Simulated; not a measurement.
# KCl: candidate structures, part 4 of 4

3 trial structures of KCl are relaxed, then compared.

DFT PBE, scalar-relativistic, plane waves, PAW. The steps go on from the part before.

## Step 12: Relaxing cell and atoms (candidate C)

Contents of input.yaml:

```yaml
crystal:
  lattice:
    - [3.8263483023, 0.0, 0.0]
    - [0.0, 3.8263483023, 0.0]
    - [0.0, 0.0, 3.8263483023]
  atoms:
    - { symbol: K, position: [0.0, 0.0, 0.0] }
    - { symbol: Cl, position: [0.5, 0.5, 0.5] }
basis:
  ecutwfc: 420
kpoints:
  mp_grid: { grid: [6, 6, 6] }
hamiltonian:
  xc: pbe
scf:
  occupations: { method: gaussian, width: 0.02 }
output:
  forces: true
  stress: true
  eigenvalues: true
relax:
  adjacent_minimum: "off"
  f_tol: 0.01
  max_steps: 80
  cell: { stress_tol: 0.05 }
```

Started as:

```bash
$ dft run input.yaml --threads 1 --pin off --max-ram 2560MiB --backend cpu --events-out ev --progress --plain --runs-dir out
```

Standard output, shortened:

```text
Warning: RAYON_NUM_THREADS=1 ignored (pool sized by the plan → 1); use --threads N
[...]
Pseudopotentials: kind: paw
Pseudopotential: K, paw, valence charge 9, recommended cutoff 420 eV (normal), K.paw
Pseudopotential: Cl, paw, valence charge 7, recommended cutoff 420 eV (normal), Cl.paw
Functional definition: PBE
[...]
Crystal: 2 atoms, lattice volume = 56.021 Å³
[...]
  F+E_penalty+E_count = -2621.06993006 eV   max|allowed force component| = 6.409e-31 eV/Å   (the final SCF, on the basis selected at the relaxed cell)
  cell:  # Å, volume = 56.4222 Å³
    - [3.8354527673172325, 1.4043239177823593e-35, -5.296307347064899e-34]
    - [1.4043239177823593e-35, 3.8354527673172325, 8.024708101613482e-36]
    - [-5.296307347064899e-34, 8.024708101613482e-36, 3.8354527673172325]
  atoms:
    - { symbol: K, position: [-5.243059091840927e-36, 4.587676705185806e-37, 1.3107647727876111e-37] }
    - { symbol: Cl, position: [0.5, 0.5, 0.5] }
```

Run time: 2.1 s. Hardware: 1 thread of Intel Xeon 6975P-C (Granite Rapids), shared host; peak memory 0.33 GiB.

The steps of the relaxation:

| step | energy from step 1 (eV/cell) | largest force component (eV/Å) | pressure (GPa) | volume (Å³) |
| --- | --- | --- | --- | --- |
| 1 | 0.0000 | 0.0000 | 0.14 | 56.02 |
| 2 | -0.0001 | 0.0000 | 0.07 | 56.20 |
| 3 | -0.0002 | 0.0000 | 0.00 | 56.42 |
| 4 | -0.0002 | 0.0000 | 0.00 | 56.42 |

Step 1 is the start. Step 4 repeats the geometry before it on a plane-wave basis chosen anew for that cell, so its energy need not be comparable with the rows above.

|  | before | after | change |
| --- | --- | --- | --- |
| a (Å) | 3.826 | 3.835 | +0.2 % |
| b (Å) | 3.826 | 3.835 | +0.2 % |
| c (Å) | 3.826 | 3.835 | +0.2 % |
| volume (Å³/atom) | 28.01 | 28.21 | +0.7 % |
| shortest distance (Å) | 3.314 | 3.322 | +0.2 % |
| space group (0.01 Å) | Pm-3m | Pm-3m | same |

The run keeps the 48 symmetry operations of the start, so it could not have lowered the symmetry.

## Step 13: Results

What follows sums up all 4 parts. Changes of volume or cell count from the first structure of part 1.

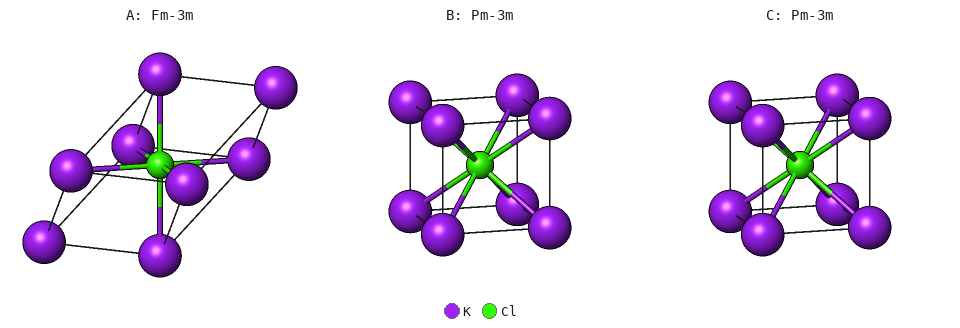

The relaxed structures, one cell each, at one scale.

Formation energies count from the elements, computed with the same settings in runs not shown here.

```
candidate                                                             start  space group at the end  atoms  volume (Å³/atom)  energy above the lowest (meV/atom)  gap on the mesh (eV)  formation energy (eV/atom)
        A  structure listed in a database for this formula (Fm-3m, No. 225)                   Fm-3m      2             32.43                                 0.0                  5.05                      -1.999
        C                                        FeS type (P4/nmm, No. 129)                   Pm-3m      2             28.21                                78.1                  4.81                      -1.921
        B  structure listed in a database for this formula (Pm-3m, No. 221)                   Pm-3m      2             28.26                                78.1                  4.80                      -1.921
```

In words: A (Fm-3m) is lowest, 78 meV/atom under C. Other structures, not tried here, may lie lower. Candidate C ended in another space group than at the start: P4/nmm to Pm-3m. With -2.00 eV/atom the lowest lies under the elements, which doesn't yet make it stable against other compounds of them.
